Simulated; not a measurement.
# LuAlO3 (Pnma): converging the G0W0 gap

Aim: see how the G0W0 gap of LuAlO3 (Pnma) on LDA moves with empty bands and screening cutoff, and what each rung costs.

Method: G0W0 on LDA, plane waves, PAW.

In doubt: one-shot GW on d or f shells is unsure, so the values of those runs are not to be relied on.

## Step 1: The starting structure

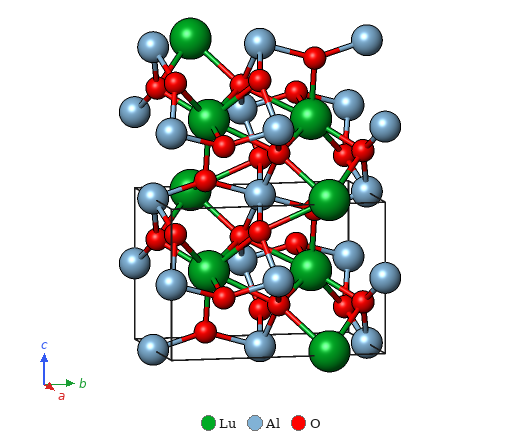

The cell as given, slightly off an axis (lutetium green, aluminium light blue, oxygen red). 1×1×2 cells are drawn. Some periodic images of atoms are drawn too.

The cell and positions are those that the Materials Project relaxed with its own functionals (PBE, PBE+U or r2SCAN), kept fixed. Spin-orbit coupling is left out unless a step names it. The default PAW set here is soft_2. Its files were made with PBE.

## Step 2: 152 empty bands, screening to 48 eV

Now the one-shot GW correction: screening in the RPA, then the self-energy of the levels asked for.

File input.yaml:

```yaml
crystal:
  lattice:
    - [5.361787, 0.0, 0.0]
    - [0.0, 7.36044, 0.0]
    - [0.0, 0.0, 5.119996]
  atoms:
    - { symbol: Lu, position: [0.936424, 0.75, 0.017124] }
    - { symbol: Lu, position: [0.436424, 0.75, 0.482876] }
    - { symbol: Lu, position: [0.563576, 0.25, 0.517124] }
    - { symbol: Lu, position: [0.063576, 0.25, 0.982876] }
    - { symbol: Al, position: [0.5, 0.0, 0.0] }
    - { symbol: Al, position: [0.5, 0.5, 0.0] }
    - { symbol: Al, position: [0.0, 0.0, 0.5] }
    - { symbol: Al, position: [0.0, 0.5, 0.5] }
    - { symbol: O, position: [0.46717, 0.25, 0.102102] }
    - { symbol: O, position: [0.200364, 0.552919, 0.198775] }
    - { symbol: O, position: [0.200364, 0.947081, 0.198775] }
    - { symbol: O, position: [0.700364, 0.947081, 0.301225] }
    - { symbol: O, position: [0.700364, 0.552919, 0.301225] }
    - { symbol: O, position: [0.96717, 0.25, 0.397898] }
    - { symbol: O, position: [0.03283, 0.75, 0.602102] }
    - { symbol: O, position: [0.299636, 0.052919, 0.698775] }
    - { symbol: O, position: [0.299636, 0.447081, 0.698775] }
    - { symbol: O, position: [0.799636, 0.052919, 0.801225] }
    - { symbol: O, position: [0.799636, 0.447081, 0.801225] }
    - { symbol: O, position: [0.53283, 0.75, 0.897898] }
kpoints:
  mp_grid: { grid: [4, 2, 4] }
hamiltonian:
  xc: lda
scf:
  occupations: { method: fixed }
gw:
  n_empty_bands: 152
  ecut_chi: 48
  qp_bands: [v4, c4]
  qp_kpoints: band_edges
  screening: { model: contour_deformation }
```

On the command line:

```console
$ dft run input.yaml --threads 24 --pin off --max-ram 82944MiB --backend cuda --events-out ev --progress --plain --runs-dir out --devices 1 --max-vram 78GiB
```

Numbers of over 12 decimals in the logs are rounded to 6 here.

The log of the run:

```text
GPUs: using 1 of 1 available (devices: 1).
Engine: dft, aarch64-unknown-linux-gnu
Pseudopotentials: kind: paw
Pseudopotential: Lu, paw, valence charge 25, recommended cutoff 420 eV (normal), Lu.paw
Pseudopotential: Al, paw, valence charge 3, recommended cutoff 420 eV (normal), Al.paw
Pseudopotential: O, paw, valence charge 6, recommended cutoff 420 eV (normal), O.paw
Functional definition: SPW92
  exchange = slater_x
  correlation = pw_c
[...]
Crystal: 20 atoms, lattice volume = 202.061 Å³
Basis set: ecut = 420 eV, 3969 PW (Γ)
Bands: 112, of which v1, the nominal top of the filled ones, is band 92 counted from 1 (91 counted from 0)
Symmetry: 8 space group operations
Space group: Pnma (ITA 62), of the structure as read, at distance tolerance 5.9e-5 Å
k-points: 18 of 32
Non-local potential: Lu, projectors of the file, l = 0: 3, l = 1: 2, l = 2: 2, l = 3: 3
Non-local potential: Al, projectors of the file, l = 0: 2, l = 1: 2, l = 2: 1
Non-local potential: O, projectors of the file, l = 0: 2, l = 1: 2, l = 2: 1
PAW form: soft (Blöchl's): semilocal exchange-correlation on the pseudo side does not see the compensation charge
PAW frozen core: Lu, regenerated for the run's functional, and the local potential with it (the file was generated under x = pbe(κ = 0.804, μ = 0.219515), c = pbe(β = 0.066725))
PAW frozen core: Al, regenerated for the run's functional, and the local potential with it (the file was generated under x = pbe(κ = 0.804, μ = 0.219515), c = pbe(β = 0.066725))
PAW frozen core: O, regenerated for the run's functional, and the local potential with it (the file was generated under x = pbe(κ = 0.804, μ = 0.219515), c = pbe(β = 0.066725))
PAW one-centre angular grid: Lu, 590 points (default); XC on 64 Gauss nodes
PAW one-centre angular grid: Al, 110 points (default); XC on 64 Gauss nodes
PAW one-centre angular grid: O, 110 points (default); XC on 64 Gauss nodes
Initial density: superposition of atomic densities (neutral atoms: chi_scale 0, normalization atom), corrected by the library's trained network
Initial wavefunctions: pseudopotential atomic-orbital guess
[...]
Functional: x = slater, c = lda
SCF iter   1: F=—  HF=-66725.577460 eV  |F-HF|=—  |Δ(HF+E_count)|=         —  Δρ=1.93e-2  dr2=6.89e-1  ethr=1.77e-3  ⟨swp⟩=6.0  Hψ=8147  notcnv=0  defer=294
preconditioner: auto → Resta (q_TF=auto, 2.686 Å⁻¹)  ε∞=6.4  [insulator: Δε(μ)=5.439 eV  Ē_g=14.877 eV  n_scr=62 (ndim 8)  ℏωp=34.7 eV  f_vac=0.000  ε∞_Penn≈6.4]
SCF iter   2: F=—  HF=-66725.388047 eV  |F-HF|=—  |Δ(HF+E_count)|=   1.89e-1  Δρ=4.77e-3  dr2=2.19e-2  ethr=3.75e-4  ⟨swp⟩=3.5  Hψ=3936  notcnv=0  defer=315
SCF iter   3: F=—  HF=-66725.381948 eV  |F-HF|=—  |Δ(HF+E_count)|=   6.10e-3  Δρ=2.48e-3  dr2=7.77e-3  ethr=1.19e-5  ⟨swp⟩=2.9  Hψ=3171  notcnv=0  defer=318
SCF iter   4: F=—  HF=-66725.381348 eV  |F-HF|=—  |Δ(HF+E_count)|=   6.01e-4  Δρ=1.02e-3  dr2=1.42e-3  ethr=4.22e-6  ⟨swp⟩=4.4  Hψ=4694  notcnv=0  defer=318
SCF iter   5: F=—  HF=-66725.379429 eV  |F-HF|=—  |Δ(HF+E_count)|=   1.92e-3  Δρ=2.75e-4  dr2=9.62e-5  ethr=7.74e-7  ⟨swp⟩=3.0  Hψ=4514  notcnv=0  defer=318
SCF iter   6: F=—  HF=-66725.379423 eV  |F-HF|=—  |Δ(HF+E_count)|=   5.60e-6  Δρ=8.63e-5  dr2=1.54e-5  ethr=5.23e-8  ⟨swp⟩=3.1  Hψ=4223  notcnv=0  defer=308
SCF iter   7: F=—  HF=-66725.379414 eV  |F-HF|=—  |Δ(HF+E_count)|=   9.14e-6  Δρ=3.44e-5  dr2=1.98e-6  ethr=8.39e-9  ⟨swp⟩=3.1  Hψ=4703  notcnv=0  defer=310
SCF iter   8: F=—  HF=-66725.379414 eV  |F-HF|=—  |Δ(HF+E_count)|=   5.26e-7  Δρ=1.54e-5  dr2=4.54e-7  ethr=1.08e-9  ⟨swp⟩=3.2  Hψ=4557  notcnv=0  defer=310
SCF iter   9: F=-66725.379414 eV  HF=-66725.379414 eV  |F-HF|=2.96e-8  |Δ(HF+E_count)|=   1.42e-7  Δρ=4.49e-6  dr2=4.91e-8  ethr=5.43e-11  ⟨swp⟩=13.7  Hψ=14619  notcnv=0
SCF 1 converged in 9 iterations: F = -66725.379414 eV  dr2 = 4.91e-8
  greatest PAW one-centre occupation: 0.998 electrons in one spin orbital (limit 2), on the Lu atom at site 3 (counted from 0), in its partial waves of l = 0
[...]
NSCF: frozen V_eff on 18 k-points
[...]
SCF converged after 9 iterations
[...]
10    96     18.2433   -10.5549    -4.1622   -16.7218  0.8365    20.2807    20.2479  root
    11    89     11.1958   -31.1660     5.2380   -25.0513  0.7921    10.3116    10.3191  root
    11    90     11.1958   -31.1660     5.2380   -25.0513  0.7921    10.3116    10.3191  root
    11    91     11.2483   -32.3195     5.2423   -26.0954  0.7926    10.2572    10.2665  root
    11    92     11.2483   -32.3195     5.2423   -26.0954  0.7926    10.2572    10.2665  root
    11    93     17.9168    -9.7241    -4.2031   -15.8871  0.8379    19.9078    19.8766  root
    11    94     17.9168    -9.7241    -4.2031   -15.8871  0.8379    19.9078    19.8766  root
    11    95     18.1037   -10.4856    -4.1483   -16.6359  0.8372    20.1380    20.1056  root
    11    96     18.1037   -10.4856    -4.1483   -16.6359  0.8372    20.1380    20.1056  root
    12    89     11.1466   -31.5813     5.2455   -25.4281  0.7925    10.2310    10.2389  root
    12    90     11.1466   -31.5813     5.2455   -25.4281  0.7925    10.2310    10.2389  root
    12    91     11.2355   -30.1049     5.1197   -24.2341  0.7933    10.4792    10.4845  root
    12    92     11.2355   -30.1049     5.1197   -24.2341  0.7933    10.4792    10.4845  root
    12    93     18.1070   -10.2669    -4.2010   -16.4749  0.8365    20.1472    20.1139  root
    12    94     18.1070   -10.2669    -4.2010   -16.4749  0.8365    20.1472    20.1139  root
    12    95     18.5612   -10.4215    -4.2689   -16.7342  0.8350    20.6410    20.6051  root
    12    96     18.5612   -10.4215    -4.2689   -16.7342  0.8350    20.6410    20.6051  root
    13    89     11.1192   -31.8202     5.2612   -25.6273  0.7922    10.1790    10.1875  root
    13    90     11.1192   -31.8202     5.2612   -25.6273  0.7922    10.1790    10.1875  root
    13    91     11.2266   -30.6581     5.1615   -24.6685  0.7929    10.3920    10.3985  root
    13    92     11.2266   -30.6581     5.1615   -24.6685  0.7929    10.3920    10.3985  root
    13    93     18.0707   -10.1350    -4.1810   -16.3015  0.8368    20.0883    20.0561  root
    13    94     18.0707   -10.1350    -4.1810   -16.3015  0.8368    20.0883    20.0561  root
    13    95     18.4145   -10.2520    -4.2497   -16.5220  0.8344    20.4700    20.4348  root
[...]
17    89     11.2144   -31.8808     5.2858   -25.6351  0.7917    10.2454    10.2544  root
    17    90     11.2144   -31.8808     5.2858   -25.6351  0.7917    10.2454    10.2544  root
    17    91     11.2144   -31.8808     5.2858   -25.6351  0.7917    10.2454    10.2544  root
    17    92     11.2144   -31.8808     5.2858   -25.6351  0.7917    10.2454    10.2544  root
    17    93     18.3250   -10.0251    -4.2361   -16.2607  0.8345    20.3588    20.3244  root
    17    94     18.3250   -10.0251    -4.2361   -16.2607  0.8345    20.3588    20.3244  root
    17    95     18.3250   -10.0251    -4.2361   -16.2607  0.8345    20.3588    20.3244  root
    17    96     18.3250   -10.0251    -4.2361   -16.2607  0.8345    20.3588    20.3244  root
```

It took 9.8 s on 1 × NVIDIA GB200 (shared by 2 runs) with 24 threads of Arm Neoverse V2, shared host; peak memory 1.5 GiB; 27 s of CPU time.

In the SCF lines HF is the Harris–Foulkes energy and dr2 the Hartree energy of the density residual, in eV; the loop may stop once dr2 is under the threshold and the program's other checks hold. Hψ counts applications of the Hamiltonian.

This step gave:

```yaml
bands_summed: 244
rpa_eps_infinity_on_this_mesh_eigenvalues: 4.005, 4.102, 4.166
plane_waves_in_the_screening_matrix: 147
q_points_in_the_mesh: 32
g0w0_gap_on_the_mesh: 7.637 eV
k_of_the_valence_top: 0, 0, 0
k_of_the_conduction_bottom: 0, 0, 0
starting_gap_on_the_mesh: 5.618 eV
z_at_the_valence_top: 0.7955
z_at_the_conduction_bottom: 0.8441
least_direct_g0w0_gap_on_the_computed_points: 7.637 eV
```

The gap on the mesh goes from 5.62 eV to 7.64 eV, a correction of +2.02 eV. Between the two edge states, bare exchange in place of the xc potential would open the gap by 10.92 eV, and correlation takes back 8.90 eV.

## Step 3: 431 empty bands, screening to 96 eV

Bands and screening cutoff are moved together, since each hides the error of the other.

input.yaml, as its differences from that of step 2:

```diff
@@ -33,4 +33,4 @@
 gw:
-  n_empty_bands: 152
-  ecut_chi: 48
+  n_empty_bands: 431
+  ecut_chi: 96
   qp_bands: [v4, c4]
```

The log of the run:

```text
GPUs: using 1 of 1 available (devices: 1).
[...]
Crystal: 20 atoms, lattice volume = 202.061 Å³
Basis set: ecut = 420 eV, 3969 PW (Γ)
Bands: 112, of which v1, the nominal top of the filled ones, is band 92 counted from 1 (91 counted from 0)
Symmetry: 8 space group operations
[...]
k-points: 18 of 32
[...]
SCF iter   1: F=—  HF=-66725.577460 eV  |F-HF|=—  |Δ(HF+E_count)|=         —  Δρ=1.93e-2  dr2=6.89e-1  ethr=1.77e-3  ⟨swp⟩=6.0  Hψ=8147  notcnv=0  defer=294
[...]
SCF iter   9: F=-66725.379414 eV  HF=-66725.379414 eV  |F-HF|=2.96e-8  |Δ(HF+E_count)|=   1.42e-7  Δρ=4.49e-6  dr2=4.91e-8  ethr=5.43e-11  ⟨swp⟩=13.7  Hψ=14619  notcnv=0
SCF 1 converged in 9 iterations: F = -66725.379414 eV  dr2 = 4.91e-8
[...]
NSCF: frozen V_eff on 18 k-points
[...]
SCF converged after 9 iterations
[...]
10    96     18.2433   -10.5549    -4.5409   -16.7218  0.8312    19.8899    19.8693  root
    11    89     11.1958   -31.1660     5.1782   -25.0513  0.7842    10.2511    10.2593  root
    11    90     11.1958   -31.1660     5.1782   -25.0513  0.7842    10.2511    10.2593  root
    11    91     11.2483   -32.3195     5.2312   -26.0954  0.7847    10.2462    10.2554  root
    11    92     11.2483   -32.3195     5.2312   -26.0954  0.7847    10.2462    10.2554  root
    11    93     17.9168    -9.7241    -4.5836   -15.8871  0.8333    19.5156    19.4961  root
    11    94     17.9168    -9.7241    -4.5836   -15.8871  0.8333    19.5156    19.4961  root
    11    95     18.1037   -10.4856    -4.5303   -16.6359  0.8320    19.7440    19.7237  root
[...]
17    93     18.3250   -10.0251    -4.6232   -16.2607  0.8295    19.9588    19.9374  root
    17    94     18.3250   -10.0251    -4.6232   -16.2607  0.8295    19.9588    19.9374  root
    17    95     18.3250   -10.0251    -4.6232   -16.2607  0.8295    19.9588    19.9374  root
    17    96     18.3250   -10.0251    -4.6232   -16.2607  0.8295    19.9588    19.9374  root
```

Run time: 19 s. Hardware: 1 × NVIDIA GB200 (shared by 2 runs) with 24 threads; peak memory 2.4 GiB.

Numbers from this step:

```yaml
bands_summed: 523
rpa_eps_infinity_on_this_mesh_eigenvalues: 3.954, 4.052, 4.122
plane_waves_in_the_screening_matrix: 415
q_points_in_the_mesh: 32
g0w0_gap_on_the_mesh: 7.637 eV
k_of_the_valence_top: 0, 0, 0
k_of_the_conduction_bottom: 0, 0, 0
starting_gap_on_the_mesh: 5.618 eV
z_at_the_valence_top: 0.7870
z_at_the_conduction_bottom: 0.8381
least_direct_g0w0_gap_on_the_computed_points: 7.637 eV
```

Against the run with 4×2×4 mesh, 152 empty bands, screening to 48 eV, the gap moves by +0.0001 eV.

## Step 4: 928 empty bands, screening to 160 eV

input.yaml, as its differences from that of step 3:

```diff
@@ -33,4 +33,4 @@
 gw:
-  n_empty_bands: 431
-  ecut_chi: 96
+  n_empty_bands: 928
+  ecut_chi: 160.0
   qp_bands: [v4, c4]
```

The log of the run:

```text
GPUs: using 1 of 1 available (devices: 1).
[...]
Crystal: 20 atoms, lattice volume = 202.061 Å³
Basis set: ecut = 420 eV, 3969 PW (Γ)
Bands: 112, of which v1, the nominal top of the filled ones, is band 92 counted from 1 (91 counted from 0)
Symmetry: 8 space group operations
[...]
k-points: 18 of 32
[...]
11    94     17.9168    -9.7241    -4.7655   -15.8871  0.8324    19.3291    19.3142  root
    11    95     18.1037   -10.4856    -4.7234   -16.6359  0.8307    19.5460    19.5306  root
[...]
17    93     18.3250   -10.0251    -4.8145   -16.2607  0.8285    19.7623    19.7461  root
    17    94     18.3250   -10.0251    -4.8145   -16.2607  0.8285    19.7623    19.7461  root
    17    95     18.3250   -10.0251    -4.8145   -16.2607  0.8285    19.7623    19.7461  root
    17    96     18.3250   -10.0251    -4.8145   -16.2607  0.8285    19.7623    19.7461  root
[key lines of the parts left out:]
SCF converged after 9 iterations
```

The job ended after 47 s (1 × NVIDIA GB200 (shared by 2 runs) with 24 threads; peak memory 4.8 GiB; 2.3 min of CPU time).

Numbers from this step:

* bands summed: 1020
* RPA ε∞ on this mesh (eigenvalues): 3.912, 4.010, 4.075
* plane waves in the screening matrix: 939
* G0W0 gap on the mesh: 7.792 eV
* k of the valence top: 0, 0, 0
* k of the conduction bottom: 0, 0, 0
* starting gap on the mesh: 5.618 eV
* least direct G0W0 gap on the computed points: 7.792 eV

Against the run with 4×2×4 mesh, 431 empty bands, screening to 96 eV, the gap moves by +0.16 eV.

## Step 5: Changing the k mesh: 2×2×2 mesh, 431 empty bands, screening to 96 eV

A second mesh at equal bands and cutoff isolates the sampling error. Bands and cutoff differ from the step before, so it is read against an earlier run that matches them.

input.yaml, as its differences from that of step 4:

```diff
@@ -27,3 +27,3 @@
 kpoints:
-  mp_grid: { grid: [4, 2, 4] }
+  mp_grid: { grid: [2, 2, 2] }
 hamiltonian:
@@ -33,4 +33,4 @@
 gw:
-  n_empty_bands: 928
-  ecut_chi: 160.0
+  n_empty_bands: 431
+  ecut_chi: 96
   qp_bands: [v4, c4]
```

The log of the run:

```text
GPUs: using 1 of 1 available (devices: 1).
[...]
Crystal: 20 atoms, lattice volume = 202.061 Å³
Basis set: ecut = 420 eV, 3969 PW (Γ)
Bands: 112, of which v1, the nominal top of the filled ones, is band 92 counted from 1 (91 counted from 0)
Symmetry: 8 space group operations
[...]
k-points: 8
[...]
1    94     17.7051    -9.5174    -4.6406   -15.7288  0.8328    19.2955    19.2758  root
     1    95     18.3646   -10.1125    -4.6903   -16.4122  0.8310    19.9952    19.9741  root
[...]
7    93     18.3251    -9.9904    -4.6676   -16.2611  0.8282    19.9498    19.9282  root
     7    94     18.3251    -9.9904    -4.6676   -16.2611  0.8282    19.9498    19.9282  root
     7    95     18.3251    -9.9904    -4.6676   -16.2611  0.8282    19.9498    19.9282  root
     7    96     18.3251    -9.9904    -4.6676   -16.2611  0.8282    19.9498    19.9282  root
[key lines of the parts left out:]
SCF converged after 9 iterations
```

Elapsed: 4.5 s, on 1 × NVIDIA GB200 (shared by 2 runs) with 24 threads; peak memory 1.6 GiB.

Numbers from this step:

```
bands summed                                 : 523
RPA ε∞ on this mesh (eigenvalues)            : 3.965, 4.158, 4.168
plane waves in the screening matrix          : 415
G0W0 gap on the mesh                         : 7.631 eV
k of the valence top                         : 0, 0, 0
k of the conduction bottom                   : 0, 0, 0
starting gap on the mesh                     : 5.617 eV
least direct G0W0 gap on the computed points : 7.631 eV
```

Against the run with 4×2×4 mesh, 431 empty bands, screening to 96 eV, the gap moves by −0.006 eV.

## Step 6: Changing the frequency model: 4×2×4 mesh, 431 empty bands, screening to 96 eV, plasmon pole

A plasmon pole stands in for the full frequency dependence of the screening; this run shows what that costs in accuracy.

input.yaml, as its differences from that of step 5:

```diff
@@ -27,3 +27,3 @@
 kpoints:
-  mp_grid: { grid: [2, 2, 2] }
+  mp_grid: { grid: [4, 2, 4] }
 hamiltonian:
@@ -37,2 +37,2 @@
   qp_kpoints: band_edges
-  screening: { model: contour_deformation }
+  screening: { model: godby_needs }
```

The log of the run:

```text
GPUs: using 1 of 1 available (devices: 1).
[...]
Crystal: 20 atoms, lattice volume = 202.061 Å³
Basis set: ecut = 420 eV, 3969 PW (Γ)
Bands: 112, of which v1, the nominal top of the filled ones, is band 92 counted from 1 (91 counted from 0)
Symmetry: 8 space group operations
[...]
k-points: 18 of 32
[...]
11    94     17.9168    -9.7241    -4.5541   -15.8871  0.8520    19.5353    19.5257  root
    11    95     18.1037   -10.4856    -4.4987   -16.6359  0.8505    19.7653    19.7553  root
[...]
17    93     18.3250   -10.0251    -4.5829   -16.2607  0.8497    19.9884    19.9777  root
    17    94     18.3250   -10.0251    -4.5829   -16.2607  0.8497    19.9884    19.9777  root
    17    95     18.3250   -10.0251    -4.5829   -16.2607  0.8497    19.9884    19.9777  root
    17    96     18.3250   -10.0251    -4.5829   -16.2607  0.8497    19.9884    19.9777  root
[key lines of the parts left out:]
SCF converged after 9 iterations
```

Run time: 21 s. Hardware: 1 × NVIDIA GB200 (shared by 2 runs) with 24 threads; peak memory 2.9 GiB.

This step gave:

* bands summed: 523
* plasmon-pole fit frequency: 35.43 eV
* RPA ε∞ on this mesh (eigenvalues): 3.954, 4.052, 4.122
* plane waves in the screening matrix: 415
* G0W0 gap on the mesh: 7.621 eV
* k of the valence top: 0, 0, 0
* k of the conduction bottom: 0, 0, 0
* starting gap on the mesh: 5.618 eV
* least direct G0W0 gap on the computed points: 7.621 eV

Against the run with 4×2×4 mesh, 431 empty bands, screening to 96 eV, the gap moves by −0.015 eV.

[end of part 1 of 2]

[Paths, hosts, dates, memory and timing lines, banners, echoed tables and standing remarks are left out of the program output.]

[Logs are printed without paths, hosts, clocks, repeated set-up lines and the standing remarks that a program may print on its own settings, such as how far it seeks lower states.]

[Runs of the session that timed out or met a known fault of the program may be left out.]

[Cells called generated may have been cut or substituted from an entry of the Crystallography Open Database or the Materials Project.]

[Hosts, paths, dates, database ids (printed as entryN), source tags and the programs' standing remarks are cut or masked in the printed files.]
